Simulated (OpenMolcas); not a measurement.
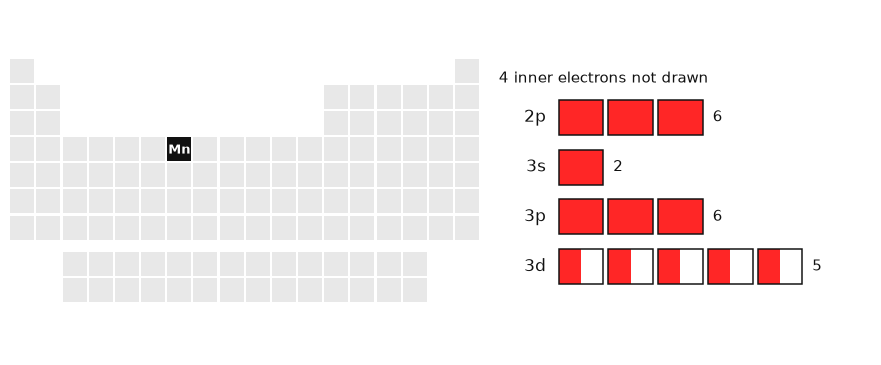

Left, the place of manganese in the periodic table; right, the outer shells of the leading configuration of the lowest level: a box for each of the 2l + 1 orbitals, shaded by the share of the shell that is filled, with the electron count at the right.

Run report: Mn²⁺, multiconfigurational calculation (part 1 of 2)

System: Mn²⁺, among 6 point charges of −2 e at 1.98 Å, tetragonal octahedron (D4h), axial distortion 1.19, whose field is part of the energies.
Method: state-averaged CASSCF, active space 5 electrons in the shell 3d, basis ANO-RCC-VDZP, DKH2 scalar Hamiltonian, spin-orbit coupling by RASSI with atomic mean-field integrals (OpenMolcas).

Results in brief:

```tsv
quantity	value
outcome	converged
energy of the lowest spin-free term	−1162.68520 hartree
energy of the lowest spin-orbit level	−1162.68527 hartree
largest spread among components of a term	0.0 cm⁻¹
hardware	1 CPU thread, shared host
wall time	18 s
```

Remarks:

Without dynamic correlation the splittings between terms come out too large, often by 20 to 50 %. Caveats: point charges lack covalency, field too small at true ligand charges; small active space favours high spin, ground spin may be wrong.

Input:
```
&GATEWAY
Coord
1

Mn 0.0 0.0 0.0
Basis=ANO-RCC-VDZP
Group=XYZ
NoMove
AngMom=0.0 0.0 0.0
AMFI
XField
3 Angstrom 0
1.980000 0.000000 0.000000 -2.000000
0.000000 1.980000 0.000000 -2.000000
0.000000 0.000000 2.356200 -2.000000
&SEWARD
&RASSCF
FileOrb=start.orb
Symmetry=1
Spin=6
nActEl=5 0 0
Inactive=3 6
Ras2=5 0
CIRoot=1 1 1
SDav=1
CIMx=300
Iter=120 100
PrWF=0.3
OrbListing=Nothing
MaxOrb=0
>>> COPY $Project.JobIph JOB001
&RASSCF
FileOrb=start.orb
Symmetry=1
Spin=4
nActEl=5 0 0
Inactive=3 6
Ras2=5 0
CIRoot=24 24 1
SDav=24
CIMx=300
Iter=120 100
PrWF=0.3
OrbListing=Nothing
MaxOrb=0
>>> COPY $Project.JobIph JOB002
&RASSCF
FileOrb=start.orb
Symmetry=1
Spin=2
nActEl=5 0 0
Inactive=3 6
Ras2=5 0
CIRoot=75 75 1
SDav=75
CIMx=300
Iter=120 100
PrWF=0.3
OrbListing=Nothing
MaxOrb=0
>>> COPY $Project.JobIph JOB003
&RASSI
NrOfJobIphs=3 1 24 75
1
1 2 3 4 5 6 7 8 9 10 11 12 13 14 15 16 17 18 19 20 21 22 23 24
1 2 3 4 5 6 7 8 9 10 11 12 13 14 15 16 17 18 19 20 21 22 23 24 25 26 27
28 29 30 31 32 33 34 35 36 37 38 39 40 41 42 43 44 45 46 47 48 49 50 51
52 53 54 55 56 57 58 59 60 61 62 63 64 65 66 67 68 69 70 71 72 73 74 75
IphNames
JOB001
JOB002
JOB003
EJob
SpinOrbit
DIPRint=1.0
SOCoupling=1000.0
Subsets=2
Property=9
'ANGMOM' 1 'ANGMOM' 2 'ANGMOM' 3 'MLTPL  1' 1 'MLTPL  1' 2 'MLTPL  1' 3
'AMFI' 1 'AMFI' 2 'AMFI' 3
SOProperty=3
'ANGMOM' 1 'ANGMOM' 2 'ANGMOM' 3
```

The file start.orb holds starting orbitals from an earlier step. A driver script formed the levels outside the program, from RASSI's spin-orbit matrix and the active-space energies, averaged over the components of each term or state.

Output (extracts):
```
--- SEWARD ---
Basis set label: MN.ANO-RCC...5S4P2D1F.

      Electronic valence basis set:
      ------------------
      Associated Effective Charge  25.000000 au
      Associated Actual Charge     25.000000 au
      Nuclear Model: Point charge

      Shell  nPrim  nBasis  Cartesian Spherical Contaminant
         s      21       5        X
         p      15       4        X
         d      10       2                 X
         f       6       1                 X
                  Relativistic Douglas-Kroll-Hess integrals:
                    - DKH order of Hamiltonian: 2
                    - DKH order of Properties : 0
                  Atomic mean-field integrals
--- RASSCF ---
Wave function specifications:
      -----------------------------

      Number of closed shell electrons          18
      Number of electrons in active shells       5
      Max number of holes in RAS1 space          0
      Max nr of electrons in RAS3 space          0
      Number of inactive orbitals                9
      Number of active orbitals                  5
      Number of secondary orbitals              20
      Spin quantum number                      2.5
      State symmetry                             1
Orbital specifications:
      -----------------------

      Symmetry species                           1   2
                                                ag  au
      Frozen orbitals                            0   0
      Inactive orbitals                          3   6
      Active orbitals                            5   0
      RAS1 orbitals                              0   0
      RAS2 orbitals                              5   0
      RAS3 orbitals                              0   0
      Secondary orbitals                         7  13
      Deleted orbitals                           0   0
      Number of basis functions                 15  19
      Number of CSFs                             1
      Number of root(s) required                 1
      Iter CI   SX   CI       RASSCF       Energy    max ROT     max BLB   max BLB  Level Ln srch  Step   QN
          iter iter root      energy       change     param      element    value   shift minimum  type update
 Nr of preliminary CI iterations:   1
      Total energies have been shifted. Add                -1000.00 au
        1   1    7    1  -162.65742554    0.00E+00  -8.11E-02    8  15 1  1.43E-01*  0.43   0.00    SX    NO
        2   1    7    1  -162.68017521   -2.27E-02* -2.25E-02    6  12 2  9.25E-02*  0.53   0.00    SX    NO
        3   1    7    1  -162.68421884   -4.04E-03*  1.29E-02    5  11 2 -2.42E-02*  0.48   0.00    SX    NO
        4   1    7    1  -162.68496926   -7.50E-04* -7.27E-03    6  12 2  1.34E-02*  0.50   0.00    SX    NO
        5   1    6    1  -162.68513774   -1.68E-04*  4.33E-03    5  11 2 -5.13E-03*  0.49   0.91    QN   YES
        6   1    6    1  -162.68518610   -4.84E-05*  3.29E-03    5  11 2 -1.82E-03*  0.50   1.77    LS   YES
        7   1    6    1  -162.68519729   -1.12E-05*  1.15E-03    6  13 1 -1.06E-03*  0.50   1.01    QN   YES
        8   1    5    1  -162.68520005   -2.76E-06*  4.75E-04    8  15 1 -4.25E-04*  0.50   1.41    LS   YES
        9   1    6    1  -162.68520030   -2.57E-07*  2.07E-04    6  12 2 -3.27E-04*  0.50   1.00    QN   YES
       10   1    5    1  -162.68520056   -2.57E-07*  8.80E-05    7  14 1  8.98E-05   0.50   1.43    LS   YES
       11   1    5    1  -162.68520059   -2.52E-08*  6.21E-05    6  12 2  6.50E-05   0.50   1.00    QN   YES
       12   1    5    1  -162.68520059   -5.30E-09   7.05E-05    6  12 2  2.22E-05   0.50   1.87    QN   YES
      Convergence after 12 iterations
       13   1    5    1  -162.68520059   -1.83E-09   7.05E-05    6  12 2 -6.74E-06   0.50   1.87    QN   YES
      Natural orbitals and occupation numbers for root  1
      sym 1:   1.000000   1.000000   1.000000   1.000000   1.000000
::    RASSCF root number  1 Total energy:  -1162.68520059
--- RASSCF ---
Wave function specifications:
      -----------------------------

      Number of closed shell electrons          18
      Number of electrons in active shells       5
      Max number of holes in RAS1 space          0
      Max nr of electrons in RAS3 space          0
      Number of inactive orbitals                9
      Number of active orbitals                  5
      Number of secondary orbitals              20
      Spin quantum number                      1.5
      State symmetry                             1
Orbital specifications:
      -----------------------

      Symmetry species                           1   2
                                                ag  au
      Frozen orbitals                            0   0
      Inactive orbitals                          3   6
      Active orbitals                            5   0
      RAS1 orbitals                              0   0
      RAS2 orbitals                              5   0
      RAS3 orbitals                              0   0
      Secondary orbitals                         7  13
      Deleted orbitals                           0   0
      Number of basis functions                 15  19
      Number of CSFs                            24
      Number of root(s) required                24
      Iter CI   SX   CI       RASSCF       Energy    max ROT     max BLB   max BLB  Level Ln srch  Step   QN
          iter iter root      energy       change     param      element    value   shift minimum  type update
 Nr of preliminary CI iterations:   1
      Total energies have been shifted. Add                -1000.00 au
        1   1    6    0  -162.50119133    0.00E+00  -1.48E-02    8  15 1 -2.55E-02*  0.48   0.00    SX    NO
        2   1    7    0  -162.50259903   -1.41E-03* -2.74E-03    4  12 2 -2.32E-02*  0.46   0.00    SX    NO
        3   1    6    0  -162.50278992   -1.91E-04*  3.19E-03    5  11 2  3.77E-03*  0.47   0.00    SX    NO
        4   1    6    0  -162.50282432   -3.44E-05* -1.64E-03    4  12 2 -3.70E-03*  0.46   0.00    SX    NO
        5   1    6    0  -162.50283245   -8.13E-06* -1.44E-03    6  10 2  1.05E-03*  0.46   0.83    QN   YES
        6   1    6    0  -162.50283527   -2.82E-06* -1.48E-03    6   9 1 -4.14E-04*  0.46   2.03    LS   YES
        7   1    6    0  -162.50283625   -9.76E-07*  1.29E-03    4  12 2 -4.58E-04*  0.46   1.00    QN   YES
        8   1    5    0  -162.50283713   -8.87E-07*  9.62E-04    4  11 1  1.78E-04*  0.46   1.75    LS   YES
        9   1    5    0  -162.50283733   -1.99E-07*  2.66E-04    6  10 2  2.40E-04*  0.46   1.00    QN   YES
       10   1    5    0  -162.50283742   -8.64E-08*  2.30E-04    6  10 1 -7.59E-05   0.46   1.87    LS   YES
       11   1    5    0  -162.50283744   -2.38E-08*  1.04E-04    4  12 2 -7.61E-05   0.46   1.00    QN   YES
       12   1    5    0  -162.50283745   -1.16E-08*  1.20E-04    4  12 2 -3.97E-05   0.46   2.15    QN   YES
       13   1    3    0  -162.50283746   -4.74E-09   1.22E-06    6  13 1  2.02E-06   0.46   1.00    QN   YES
      Convergence after 13 iterations
       14   1    3    0  -162.50283746   -1.02E-11   1.22E-06    6  13 1  7.58E-07   0.46   1.00    QN   YES
      Natural orbitals and occupation numbers for root  1
      sym 1:   1.042306   0.990536   0.207034   1.790634   0.969490
      Natural orbitals and occupation numbers for root  2
      sym 1:   1.042306   1.790634   0.969490   0.990536   0.207034
      Natural orbitals and occupation numbers for root  3
      sym 1:   1.871062   1.000000   0.128938   1.000000   1.000000
::    RASSCF root number  1 Total energy:  -1162.55821899
::    RASSCF root number  2 Total energy:  -1162.55821899
::    RASSCF root number  3 Total energy:  -1162.55673518
::    RASSCF root number  4 Total energy:  -1162.54671606
::    RASSCF root number  5 Total energy:  -1162.54671606
::    RASSCF root number  6 Total energy:  -1162.54656269
::    RASSCF root number  7 Total energy:  -1162.54289582
::    RASSCF root number  8 Total energy:  -1162.54180590
::    RASSCF root number  9 Total energy:  -1162.54014553
::    RASSCF root number 10 Total energy:  -1162.52385679
::    RASSCF root number 11 Total energy:  -1162.52385679
::    RASSCF root number 12 Total energy:  -1162.51411040
::    RASSCF root number 13 Total energy:  -1162.50816943
::    RASSCF root number 14 Total energy:  -1162.50502377
::    RASSCF root number 15 Total energy:  -1162.50239216
::    RASSCF root number 16 Total energy:  -1162.50239216
::    RASSCF root number 17 Total energy:  -1162.50235420
::    RASSCF root number 18 Total energy:  -1162.44495612
::    RASSCF root number 19 Total energy:  -1162.44478116
::    RASSCF root number 20 Total energy:  -1162.44405009
::    RASSCF root number 21 Total energy:  -1162.44405009
::    RASSCF root number 22 Total energy:  -1162.42471450
::    RASSCF root number 23 Total energy:  -1162.42268805
::    RASSCF root number 24 Total energy:  -1162.42268805
--- RASSCF ---
Wave function specifications:
      -----------------------------

      Number of closed shell electrons          18
      Number of electrons in active shells       5
      Max number of holes in RAS1 space          0
      Max nr of electrons in RAS3 space          0
      Number of inactive orbitals                9
      Number of active orbitals                  5
      Number of secondary orbitals              20
      Spin quantum number                      0.5
      State symmetry                             1
Orbital specifications:
      -----------------------

      Symmetry species                           1   2
                                                ag  au
      Frozen orbitals                            0   0
      Inactive orbitals                          3   6
      Active orbitals                            5   0
      RAS1 orbitals                              0   0
      RAS2 orbitals                              5   0
      RAS3 orbitals                              0   0
      Secondary orbitals                         7  13
      Deleted orbitals                           0   0
      Number of basis functions                 15  19
      Number of CSFs                            75
      Number of root(s) required                75
      Iter CI   SX   CI       RASSCF       Energy    max ROT     max BLB   max BLB  Level Ln srch  Step   QN
          iter iter root      energy       change     param      element    value   shift minimum  type update
 Nr of preliminary CI iterations:   1
      Total energies have been shifted. Add                -1000.00 au
        1   1    6    0  -162.39441280    0.00E+00  -7.71E-03    7  14 1 -1.18E-02*  0.45   0.00    SX    NO
        2   1    7    0  -162.39491386   -5.01E-04* -1.97E-03    4  12 2 -1.43E-02*  0.43   0.00    SX    NO
        3   1    6    0  -162.39499280   -7.89E-05* -2.40E-03    5  11 2  2.81E-03*  0.44   0.00    SX    NO
        4   1    6    0  -162.39501317   -2.04E-05* -1.50E-03    4  12 2 -2.59E-03*  0.44   0.00    SX    NO
        5   1    6    0  -162.39502160   -8.43E-06* -2.39E-03    5  11 2  8.21E-04*  0.44   1.12    QN   YES
        6   1    6    0  -162.39502871   -7.11E-06* -3.53E-03    5  11 2  1.07E-03*  0.44   2.50    LS   YES
        7   1    6    0  -162.39503496   -6.26E-06* -2.52E-03    5  11 2  1.41E-03*  0.44   1.72    LS   YES
        8   1    6    0  -162.39503630   -1.33E-06*  7.68E-04    5  11 2  1.64E-03*  0.44   1.01    QN   YES
        9   1    5    0  -162.39503790   -1.60E-06*  3.97E-04    5  11 2  3.78E-04*  0.44   1.52    LS   YES
       10   1    6    0  -162.39503811   -2.11E-07*  3.72E-04    4  12 2 -3.09E-04*  0.44   1.00    QN   YES
       11   1    5    0  -162.39503833   -2.22E-07*  3.27E-04    4  12 2 -1.66E-04*  0.44   1.88    LS   YES
       12   1    5    0  -162.39503839   -6.24E-08*  8.68E-05    4   9 2  6.66E-05   0.44   1.00    QN   YES
       13   1    4    0  -162.39503842   -2.83E-08*  4.66E-05    4   9 2  2.94E-05   0.44   1.68    QN   YES
       14   1    3    0  -162.39503843   -5.68E-09   7.47E-07    6  13 1  1.26E-06   0.44   1.00    QN   YES
      Convergence after 14 iterations
       15   1    3    0  -162.39503843   -3.41E-12   7.47E-07    6  13 1  4.40E-07   0.44   1.00    QN   YES
      Natural orbitals and occupation numbers for root  1
      sym 1:   1.782446   1.782446   0.176043   1.055651   0.203413
      Natural orbitals and occupation numbers for root  2
      sym 1:   1.481014   1.466219   0.560535   1.301842   0.190391
      Natural orbitals and occupation numbers for root  3
      sym 1:   1.301842   1.481014   0.190391   1.466219   0.560534
::    RASSCF root number  1 Total energy:  -1162.50417518
::    RASSCF root number  2 Total energy:  -1162.49884017
::    RASSCF root number  3 Total energy:  -1162.49884017
::    RASSCF root number  4 Total energy:  -1162.49232763
::    RASSCF root number  5 Total energy:  -1162.49207081
::    RASSCF root number  6 Total energy:  -1162.49006909
::    RASSCF root number  7 Total energy:  -1162.49006909
::    RASSCF root number  8 Total energy:  -1162.49003608
::    RASSCF root number  9 Total energy:  -1162.48748401
::    RASSCF root number 10 Total energy:  -1162.48619505
::    RASSCF root number 11 Total energy:  -1162.48619505
::    RASSCF root number 12 Total energy:  -1162.48534840
::    RASSCF root number 13 Total energy:  -1162.48166502
::    RASSCF root number 14 Total energy:  -1162.47095061
::    RASSCF root number 15 Total energy:  -1162.47095061
::    RASSCF root number 16 Total energy:  -1162.47094158
::    RASSCF root number 17 Total energy:  -1162.46290444
::    RASSCF root number 18 Total energy:  -1162.46261178
::    RASSCF root number 19 Total energy:  -1162.45948983
::    RASSCF root number 20 Total energy:  -1162.45948983
::    RASSCF root number 21 Total energy:  -1162.45750916
::    RASSCF root number 22 Total energy:  -1162.45434264
::    RASSCF root number 23 Total energy:  -1162.45434264
::    RASSCF root number 24 Total energy:  -1162.44896546
::    RASSCF root number 25 Total energy:  -1162.44264271
::    RASSCF root number 26 Total energy:  -1162.44220511
::    RASSCF root number 27 Total energy:  -1162.44220511
::    RASSCF root number 28 Total energy:  -1162.44075495
::    RASSCF root number 29 Total energy:  -1162.43891948
::    RASSCF root number 30 Total energy:  -1162.43669073
```

(Continued in part 2.)
